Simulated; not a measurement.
# Single-point calculation, with input and output: NaGa4

The run: single-point calculation of NaGa4 (I4/mmm, 5 atoms in the cell). Method and program: DFT r2SCAN, scalar-relativistic, plane waves, PAW, no spin polarisation.

The structure derives from an entry of the Crystallography Open Database. Figures and captions count atoms from 1; the log counts them from 0 in places.

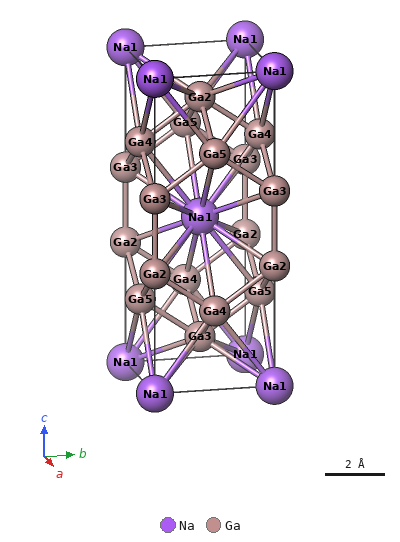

Fig. 1: The structure as given in the input (ball-and-stick view of the cell 2 times as large as that of the calculation, set on its symmetry axes, seen slightly off an axis; atoms are numbered from 1 in the order of the input). An atom can appear more than once, as a periodic image.

**The input**
```yaml
crystal:
  lattice:
    - [-2.1115, 2.1115, 5.595]
    - [2.1115, -2.1115, 5.595]
    - [2.1115, 2.1115, -5.595]
  atoms:
    - { symbol: Na, position: [0.0, 0.0, 0.0] }
    - { symbol: Ga, position: [0.381, 0.381, 0.0] }
    - { symbol: Ga, position: [0.619, 0.619, 0.0] }
    - { symbol: Ga, position: [0.75, 0.25, 0.5] }
    - { symbol: Ga, position: [0.25, 0.75, 0.5] }
basis:
  ecutwfc: 500
kpoints:
  mp_grid: { grid: [6, 6, 6] }
hamiltonian:
  xc: r2scan
scf:
  occupations: { method: gaussian, width: 0.1 }
output:
  forces: true
  stress: true
  eigenvalues: true
```

Machine: 1 thread of Arm Neoverse V2, 24 GiB of memory available, shared host.

Command:
```bash
dft run input.yaml --threads 1 --pin off --max-ram 2560MiB --backend cpu --events-out ev --progress --plain --runs-dir out
```

**The program's output**
```
basis.fft_grid_basis auto: the FFT boxes are laid along the combinations [[1, 0, 1], [0, 1, 1], [0, 0, 1]] of the cell's own vectors, 4.223, 4.223 and 6.342 Å long. The dense box has 32×32×48 points. Along the cell's own vectors, as sized, it would have 48×48×48, 2.25 times as many. Of the 16 symmetry operations that the crystal satisfies within crystal.symmetry.tolerance (time reversal apart; of a slab, those that keep its plane) the dense box along the cell's own vectors carries 16, and the one as laid loses 12 of those. basis.fft_grid_basis: typed keeps the cell's own vectors: state it where this run's energies or levels are differenced outside the engine with another run's, or held beside a run that keeps those vectors.
Engine: dft, aarch64-unknown-linux-gnu
Pseudopotentials: kind: paw
Pseudopotential: Na, paw, valence charge 9, recommended cutoff 500 eV (meta_gga), Na.paw
Pseudopotential: Ga, paw, valence charge 13, recommended cutoff 500 eV (meta_gga), Ga.paw
Functional definition: r2SCAN
  parameter k0 = 0.174
  parameter k1 = 0.065
  parameter a1 = 4.9479
  exchange = r2scan_x(k0 = k0, k1 = k1, a1 = a1)
  correlation = r2scan_c
Crystal: 5 atoms, lattice volume = 99.780 Å³
Basis set: ecut = 500 eV, 2541 PW (Γ), FFT grids on a1+a3, a2+a3, a3, exchange–correlation on 128×128×192 points (64 copies of the dense FFT grid, shifted against one another)
Bands: 37, of which v1, the nominal top of the filled ones, is band 31 counted from 1 (30 counted from 0)
Symmetry: 16 space group operations
Space group: I4/mmm (ITA 139), of the structure as read, at distance tolerance 4.6e-5 Å
k-points: 30 of 216
Non-local potential: Na, projectors of the file, l = 0: 3, l = 1: 2, l = 2: 1
Non-local potential: Ga, projectors of the file, l = 0: 2, l = 1: 2, l = 2: 3, l = 3: 1
PAW form: soft (Blöchl's): semilocal exchange-correlation on the pseudo side does not see the compensation charge
PAW frozen core: Na, regenerated for the run's functional (the file was generated under x = pbe(κ = 0.804, μ = 0.2195149727645171), c = pbe(β = 0.06672455060314922))
PAW frozen core: Ga, regenerated for the run's functional (the file was generated under x = pbe(κ = 0.804, μ = 0.2195149727645171), c = pbe(β = 0.06672455060314922))
PAW one-centre angular grid: Na, 302 points (default); XC on 339 of its mesh's 2595 points in the sphere
PAW one-centre angular grid: Ga, 590 points (default); XC on 160 Gauss nodes
Initial density: superposition of atomic densities (neutral atoms: chi_scale 0, normalization atom), corrected by the library's trained network
Initial wavefunctions: pseudopotential atomic-orbital guess
Functional: x = r2scan, c = r2scan; τ floored in thin density (d = 2e-4 eV/Å³)
SCF iter   1: F=—  HF=-16650.460183 eV  |F-HF|=—  |Δ(HF+E_count)|=         —  Δρ=9.96e-3  dr2=6.30e-2  dr2_τ=5.65e-3  ethr=1.77e-3  ⟨swp⟩=5.6  Hψ=3876  notcnv=0
preconditioner: auto → Kerker (q_TF=auto, 2.513 Å⁻¹)  [metal: Δε(μ)=0.088 eV  Ē_g=17.902 eV  σ=0.100 eV  W_gap=0.41  n_scr=32 (ndim 8)  ℏωp=28.6 eV  f_vac=0.006  D(μ)=1.10/eV (n_scr^D=2)]
SCF iter   2: F=—  HF=-16650.476906 eV  |F-HF|=—  |Δ(HF+E_count)|=   1.67e-2  Δρ=3.24e-3  dr2=1.76e-2  dr2_τ=3.68e-4  ethr=1.03e-4  ⟨swp⟩=2.0  Hψ=2376  notcnv=0  defer=53
SCF iter   3: F=—  HF=-16650.475272 eV  |F-HF|=—  |Δ(HF+E_count)|=   1.63e-3  Δρ=2.34e-3  dr2=9.12e-3  dr2_τ=7.74e-5  ethr=2.88e-5  ⟨swp⟩=2.1  Hψ=1939  notcnv=0  defer=53
SCF iter   4: F=—  HF=-16650.473769 eV  |F-HF|=—  |Δ(HF+E_count)|=   1.50e-3  Δρ=5.44e-4  dr2=7.75e-4  dr2_τ=4.83e-6  ethr=1.49e-5  ⟨swp⟩=2.0  Hψ=1188  notcnv=0  defer=53
SCF iter   5: F=—  HF=-16650.473758 eV  |F-HF|=—  |Δ(HF+E_count)|=   1.14e-5  Δρ=2.77e-4  dr2=1.55e-4  dr2_τ=6.04e-7  ethr=1.27e-6  ⟨swp⟩=2.5  Hψ=1589  notcnv=0  defer=53
SCF iter   6: F=—  HF=-16650.473762 eV  |F-HF|=—  |Δ(HF+E_count)|=   4.34e-6  Δρ=9.95e-5  dr2=1.35e-5  dr2_τ=1.05e-7  ethr=2.54e-7  ⟨swp⟩=2.1  Hψ=1584  notcnv=0  defer=53
SCF iter   7: F=—  HF=-16650.473768 eV  |F-HF|=—  |Δ(HF+E_count)|=   5.63e-6  Δρ=7.88e-5  dr2=5.39e-6  dr2_τ=5.51e-8  ethr=2.21e-8  ⟨swp⟩=2.0  Hψ=1850  notcnv=0  defer=53
SCF iter   8: F=—  HF=-16650.473765 eV  |F-HF|=—  |Δ(HF+E_count)|=   3.40e-6  Δρ=2.28e-5  dr2=7.49e-7  dr2_τ=8.62e-9  ethr=8.84e-9  ⟨swp⟩=2.0  Hψ=1850  notcnv=0  defer=53
SCF iter   9: F=-16650.473765 eV  HF=-16650.473765 eV  |F-HF|=3.81e-8  |Δ(HF+E_count)|=   5.70e-7  Δρ=6.60e-6  dr2=9.90e-8  dr2_τ=5.97e-10  ethr=1.64e-10  ⟨swp⟩=7.4  Hψ=5389  notcnv=0
SCF 1 converged in 9 iterations: F = -16650.473765 eV  dr2 = 9.90e-8
  greatest PAW one-centre occupation: 1.000 electrons in one spin orbital (limit 2), on the Na atom at site 0 (counted from 0), in its partial waves of l = 0
SCF converged after 9 iterations
Free energy (F): -16650.473765 eV
Harris-Foulkes:  -16650.473765 eV  (|F-HF|=3.81e-8)
Internal energy: -16650.468296 eV  (E = F + TS)
E sigma→0 (E₀):  -16650.471031 eV
Entropy (-TS):   -0.005469 eV (-1.094 meV/atom)
Fermi energy:    7.783330 eV
--- Per-component energies (eV) ---
  E_band       = -450.867908
  E_kinetic    = 581.612880
  E_local      = -9213.803805  (includes V_loc(G=0)·N_el)
  E_nonlocal   = 1814.217253
  E_hartree    = 4189.445299
  E_xc         = -287.656228
  E_vxc        = -296.207361  (∫ρ·V_xc dr)
  E_paw        = -8272.345622  (= ΣΔE_a)
  E_vpaw       = -1733.908661  (= ΣTr[D̂ρ^β])
  E_aug_tail   = -0.000162  (compensation charges beyond the density's cutoff)
  E_vtau       = 18.328686  (kinetic-family band-sum trace: ∫τ·v_τ [+ j·A + Jᵃ·Aᵃ] dr)
  E_ewald      = -5459.299365
  E_core_change = -2.638547  (= ΣΔE_core)
  E_smearing   = -0.005469  (= −TS)
  E_closure    = 0.000000  (closes the sum)
  Σ components = -16650.473765   (vs F -16650.473765, Δ=0.00e0)
--- Forces (eV/Å), atoms counted from 1 ---
  atom   1  Na     0.00000000     0.00000000     0.00000000
  atom   2  Ga    -0.00000000    -0.00000000     1.15495825
  atom   3  Ga     0.00000000    -0.00000000    -1.15495825
  atom   4  Ga     0.00000000     0.00000000     0.00000000
  atom   5  Ga     0.00000000    -0.00000000     0.00000000
  max |Σ_I F_I| component: 4.44e-16 eV/Å
--- Stress (GPa, compression-positive) ---
        1.044669       0.000000       0.000000
        0.000000       1.044669      -0.000000
        0.000000      -0.000000      -1.426446
  P = ⅓ Tr σ = 0.2210 GPa (2.210 kbar)
--- Band table (eV; the first three rows and the last of 30) ---
  k-point 0: bands = ["-47.1192", "-17.5463", "-17.5262", "-17.5262", "-7.7178", "-7.6576", "-7.6576", "-7.6566", "-7.6314", "-7.5295", "-7.5033", "-7.5033", "-7.4737", "-7.2847", "-7.2683", "-7.2652", "-7.2165", "-7.2077", "-7.1901", "-7.1787", "-7.1787", "-7.1481", "-7.1481", "-7.1473", "-3.2745", "1.9747", "3.3789", "5.9432", "5.9432", "6.0212", "9.1458", "9.1458", "9.6360", "10.3950", "11.9096", "14.7646", "14.7646"]
  k-point 1: bands = ["-47.1192", "-17.5459", "-17.5276", "-17.5274", "-7.6961", "-7.6485", "-7.6443", "-7.6430", "-7.5785", "-7.5578", "-7.5520", "-7.5026", "-7.4040", "-7.3516", "-7.2951", "-7.2869", "-7.2347", "-7.2276", "-7.1939", "-7.1921", "-7.1857", "-7.1599", "-7.1089", "-7.0962", "-2.7884", "2.0460", "3.4936", "3.5360", "5.2049", "7.3073", "7.6269", "9.4706", "11.2419", "11.6750", "12.8128", "14.0295", "14.1329"]
  k-point 2: bands = ["-47.1191", "-17.5453", "-17.5300", "-17.5298", "-7.6723", "-7.6343", "-7.6316", "-7.5983", "-7.5935", "-7.5829", "-7.5413", "-7.5115", "-7.4690", "-7.3447", "-7.3334", "-7.2671", "-7.2614", "-7.2296", "-7.2259", "-7.1823", "-7.1645", "-7.1299", "-7.0946", "-7.0760", "-1.3522", "1.7867", "2.0254", "3.2084", "5.4894", "5.6424", "5.8218", "9.2510", "11.0300", "12.7352", "13.7452", "14.8770", "15.3058"]
  k-point 29: bands = ["-47.1192", "-17.5465", "-17.5262", "-17.5262", "-7.7148", "-7.6905", "-7.6305", "-7.6305", "-7.5728", "-7.5428", "-7.5428", "-7.5213", "-7.4867", "-7.3539", "-7.3003", "-7.2652", "-7.2162", "-7.2162", "-7.2138", "-7.2038", "-7.1800", "-7.0957", "-7.0957", "-7.0816", "-2.8994", "-0.1295", "5.5945", "5.5945", "5.8862", "7.7788", "9.3430", "9.3648", "10.8813", "10.8813", "11.4769", "13.0776", "13.0776"]
```

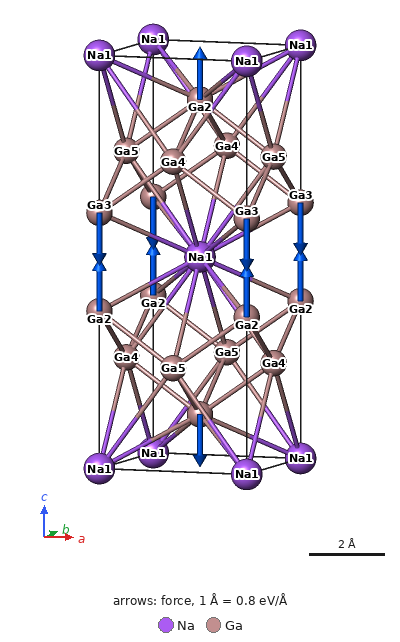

Fig. 2: Forces on the atoms as blue arrows (ball-and-stick view of the cell 2 times as large as that of the calculation, set on its symmetry axes, seen slightly off an axis; atoms are numbered from 1 in the order of the input). The largest act on Ga2, Ga3 (1.15 eV/Å). The geometry is not a stationary point of this energy.

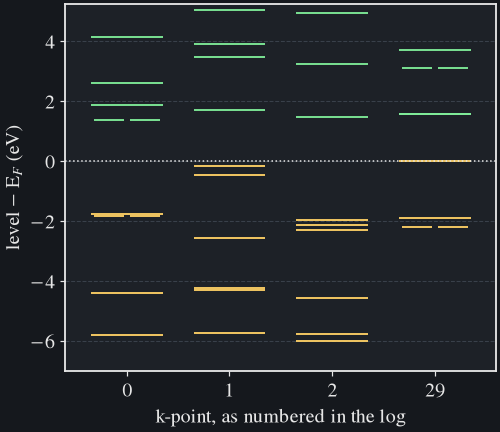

Fig. 3: Kohn–Sham levels near the Fermi level (dotted) at the few k-points that the log prints; levels within 0.02 eV of each other stand side by side. The system is metallic on the full mesh.

**Key numbers**

```json
{"quantity": "outcome", "value": "converged"}
{"quantity": "space group (tolerance 0.01 Å)", "value": "I4/mmm (139)"}
{"quantity": "electrons treated", "value": "61"}
{"quantity": "free energy", "value": "−16650.4738 eV"}
{"quantity": "Fermi energy", "value": "7.783 eV"}
{"quantity": "gap on the k-point mesh", "value": "none (metallic)"}
{"quantity": "pressure", "value": "0.22 GPa"}
{"quantity": "largest force (length of the vector)", "value": "1.155 eV/Å"}
{"quantity": "wall time", "value": "16 s"}
{"quantity": "peak memory", "value": "0.6 GiB"}
```
